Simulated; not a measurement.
# Field-gradient calculation of K26CuCl27 (charge +1) (part 1 of 4)

System: K26CuCl27 (defect cell, 54 atoms in the cell, total charge +1).
Method: DFT, PBE, plane waves, PAW, spin-polarised.

The structure derives from an entry of the Crystallography Open Database.

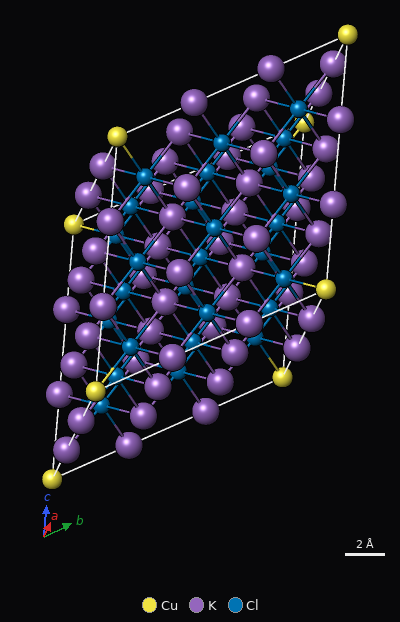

*The input geometry (ball-and-stick view of the cell of the calculation, seen at an oblique angle). An atom can appear more than once, as a periodic image.*

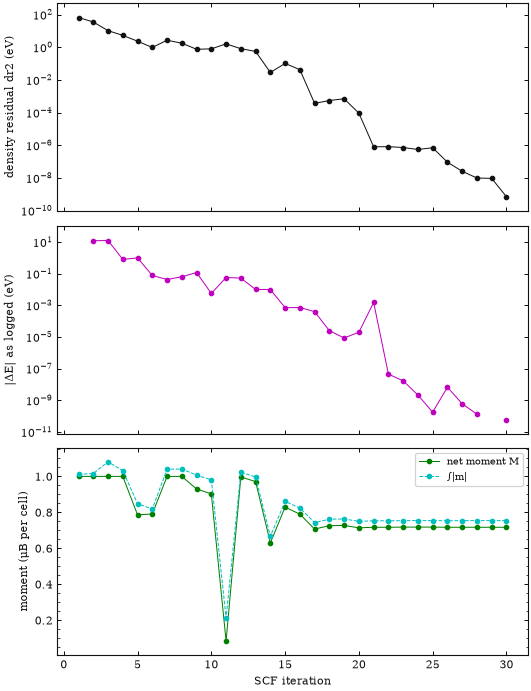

*Convergence of the self-consistent field: density residual dr2, size of the energy change and magnetic moment against the SCF iteration.*

The residual falls unevenly and jumps up by a factor of two or more 3 times on the way down. The net moment goes from 1.0 to 0.7 μB per cell, with excursions between 0.1 and 1.0 on the way.

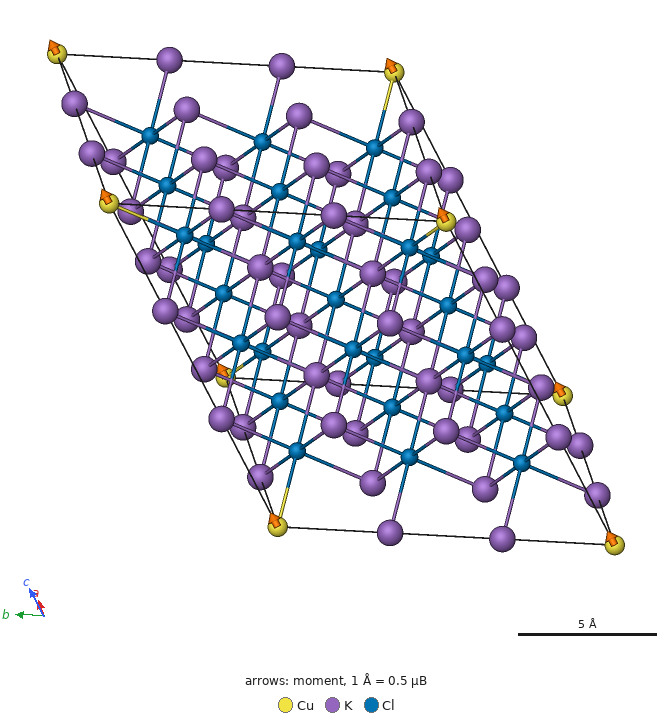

*Magnetic moments of the sites as orange arrows (ball-and-stick view of the cell of the calculation, seen at an oblique angle); small moments hardly show. The run is collinear, so the axis drawn is arbitrary.*

Site moments: Cu1 (0.30 μB). They are counted near the atoms and needn't add up to the moment of the cell. Atoms are counted from 1 in the order of the input.

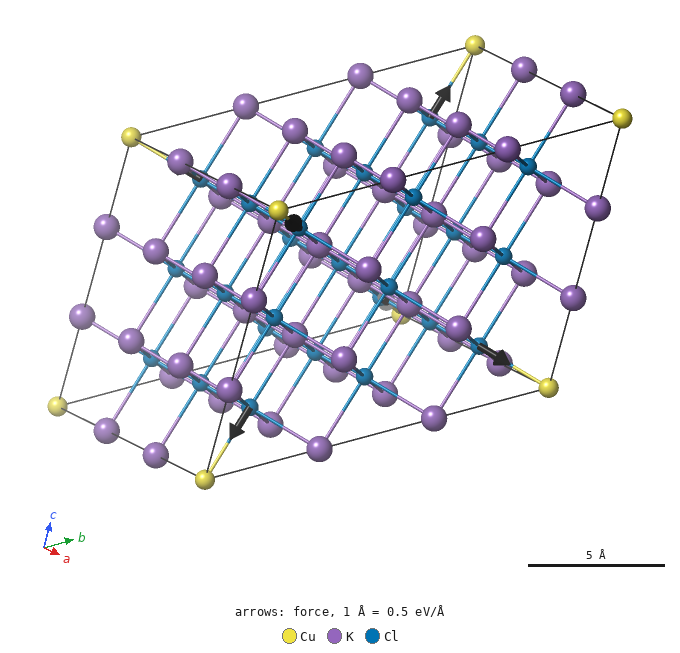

*Forces on the atoms as black arrows (ball-and-stick view of the cell of the calculation, seen slightly off an axis); the smallest are left out.*

The largest act on Cl30, Cl34, Cl36, Cl46, Cl48, Cl52 (0.72 eV/Å). Atoms are counted from 1 in the order of the input and aren't labelled in the picture. The geometry is not a stationary point of this energy.

The input that produced these results follows, with the program's output.

## The input
```yaml
crystal:
  lattice:
    - [0.0, 9.43941, 9.43941]
    - [9.43941, 0.0, 9.43941]
    - [9.43941, 9.43941, 0.0]
  atoms:
    - { symbol: Cu, position: [0.0, 0.0, 0.0], spin: 1.0 }
    - { symbol: K, position: [0.0, 0.0, 0.3333333333] }
    - { symbol: K, position: [0.0, 0.0, 0.6666666667] }
    - { symbol: K, position: [0.0, 0.3333333333, 0.0] }
    - { symbol: K, position: [0.0, 0.3333333333, 0.3333333333] }
    - { symbol: K, position: [0.0, 0.3333333333, 0.6666666667] }
    - { symbol: K, position: [0.0, 0.6666666667, 0.0] }
    - { symbol: K, position: [0.0, 0.6666666667, 0.3333333333] }
    - { symbol: K, position: [0.0, 0.6666666667, 0.6666666667] }
    - { symbol: K, position: [0.3333333333, 0.0, 0.0] }
    - { symbol: K, position: [0.3333333333, 0.0, 0.3333333333] }
    - { symbol: K, position: [0.3333333333, 0.0, 0.6666666667] }
    - { symbol: K, position: [0.3333333333, 0.3333333333, 0.0] }
    - { symbol: K, position: [0.3333333333, 0.3333333333, 0.3333333333] }
    - { symbol: K, position: [0.3333333333, 0.3333333333, 0.6666666667] }
    - { symbol: K, position: [0.3333333333, 0.6666666667, 0.0] }
    - { symbol: K, position: [0.3333333333, 0.6666666667, 0.3333333333] }
    - { symbol: K, position: [0.3333333333, 0.6666666667, 0.6666666667] }
    - { symbol: K, position: [0.6666666667, 0.0, 0.0] }
    - { symbol: K, position: [0.6666666667, 0.0, 0.3333333333] }
    - { symbol: K, position: [0.6666666667, 0.0, 0.6666666667] }
    - { symbol: K, position: [0.6666666667, 0.3333333333, 0.0] }
    - { symbol: K, position: [0.6666666667, 0.3333333333, 0.3333333333] }
    - { symbol: K, position: [0.6666666667, 0.3333333333, 0.6666666667] }
    - { symbol: K, position: [0.6666666667, 0.6666666667, 0.0] }
    - { symbol: K, position: [0.6666666667, 0.6666666667, 0.3333333333] }
    - { symbol: K, position: [0.6666666667, 0.6666666667, 0.6666666667] }
    - { symbol: Cl, position: [0.1666666667, 0.1666666667, 0.1666666667] }
    - { symbol: Cl, position: [0.1666666667, 0.1666666667, 0.5] }
    - { symbol: Cl, position: [0.1666666667, 0.1666666667, 0.8333333333] }
    - { symbol: Cl, position: [0.1666666667, 0.5, 0.1666666667] }
    - { symbol: Cl, position: [0.1666666667, 0.5, 0.5] }
    - { symbol: Cl, position: [0.1666666667, 0.5, 0.8333333333] }
    - { symbol: Cl, position: [0.1666666667, 0.8333333333, 0.1666666667] }
    - { symbol: Cl, position: [0.1666666667, 0.8333333333, 0.5] }
    - { symbol: Cl, position: [0.1666666667, 0.8333333333, 0.8333333333] }
    - { symbol: Cl, position: [0.5, 0.1666666667, 0.1666666667] }
    - { symbol: Cl, position: [0.5, 0.1666666667, 0.5] }
    - { symbol: Cl, position: [0.5, 0.1666666667, 0.8333333333] }
    - { symbol: Cl, position: [0.5, 0.5, 0.1666666667] }
    - { symbol: Cl, position: [0.5, 0.5, 0.5] }
    - { symbol: Cl, position: [0.5, 0.5, 0.8333333333] }
    - { symbol: Cl, position: [0.5, 0.8333333333, 0.1666666667] }
    - { symbol: Cl, position: [0.5, 0.8333333333, 0.5] }
    - { symbol: Cl, position: [0.5, 0.8333333333, 0.8333333333] }
    - { symbol: Cl, position: [0.8333333333, 0.1666666667, 0.1666666667] }
    - { symbol: Cl, position: [0.8333333333, 0.1666666667, 0.5] }
    - { symbol: Cl, position: [0.8333333333, 0.1666666667, 0.8333333333] }
    - { symbol: Cl, position: [0.8333333333, 0.5, 0.1666666667] }
    - { symbol: Cl, position: [0.8333333333, 0.5, 0.5] }
    - { symbol: Cl, position: [0.8333333333, 0.5, 0.8333333333] }
    - { symbol: Cl, position: [0.8333333333, 0.8333333333, 0.1666666667] }
    - { symbol: Cl, position: [0.8333333333, 0.8333333333, 0.5] }
    - { symbol: Cl, position: [0.8333333333, 0.8333333333, 0.8333333333] }
magnetization:
  spin_polarized: true
total_charge: 1
kpoints:
  mp_grid: { grid: [2, 2, 2] }
scf:
  occupations: { method: fermi_dirac, width: 0.01 }
hamiltonian:
  xc: pbe
  pseudopotentials: { kind: paw }
output:
  forces: true
  stress: true
  populations: true
  efg:
    quadrupole_moments_barn: { Cu: -0.22, K: 0.0603, Cl: -0.08112 }
    contact_densities: true
basis:
  ecutwfc: "58.8 Ry"
```

Command:
```bash
dft run input.yaml --threads 4 --pin off --max-ram 10240MiB --backend cpu --events-out ev --progress --plain --runs-dir out
```

## Log
```
Engine: dft, aarch64-unknown-linux-gnu
Pseudopotentials: kind: paw
Pseudopotential: Cu, paw, valence charge 19, recommended cutoff 420 eV (normal), Cu.paw
Pseudopotential: K, paw, valence charge 9, recommended cutoff 420 eV (normal), K.paw
Pseudopotential: Cl, paw, valence charge 7, recommended cutoff 420 eV (normal), Cl.paw
Functional definition: PBE
  parameter kappa = 0.804
  parameter beta = 0.06672455060314922
  exchange = pbe_x(kappa = kappa, mu = beta*pi^2/3)
  correlation = pbe_c(beta = beta)
Crystal: 54 atoms, lattice volume = 1682.149 Å³
Basis set: ecut = 800.0147556320471 eV, 86307 PW (Γ), exchange–correlation on 250×250×250 points (8 copies of the dense FFT grid, shifted against one another)
Bands: 275, of which v1, the nominal top of the filled ones, is band 221 counted from 1 (220 counted from 0)
Symmetry: 48 space group operations
Space group: Fm-3m (ITA 225), of the structure as read, at distance tolerance 1.2e-4 Å
Magnetic group: BNS 225.116 (UNI 1618), of the structure as read, at distance tolerance 1.2e-4 Å
k-points: 3 of 8
Non-local potential: Cu, projectors of the file, l = 0: 3, l = 1: 2, l = 2: 3, l = 3: 1
Non-local potential: K, projectors of the file, l = 0: 3, l = 1: 2, l = 2: 2
Non-local potential: Cl, projectors of the file, l = 0: 2, l = 1: 2, l = 2: 2
PAW form: soft (Blöchl's): semilocal exchange-correlation on the pseudo side does not see the compensation charge
PAW one-centre angular grid: Cu, 590 points (default); XC on 64 Gauss nodes
PAW one-centre angular grid: K, 110 points (default); XC on 64 Gauss nodes
PAW one-centre angular grid: Cl, 110 points (default); XC on 64 Gauss nodes
Initial density: superposition of atomic densities (chi_scale 0.1, normalization cell, long waves kept (reshape's long-wave potential 0.16 eV rms))
Starting moments: Σ|m| = 1 μB on 1 of 54 sites
Initial wavefunctions: pseudopotential atomic-orbital guess
Functional: x = pbe(κ = 0.804, μ = 0.2195149727645171), c = pbe(β = 0.06672455060314922)
```

Time and hardware: the run behind this (54 atoms in its input) took 7.8 min on 4 threads of Arm Neoverse V1, with a peak memory of 9.3 GiB. The host was shared, and the program was a development build.
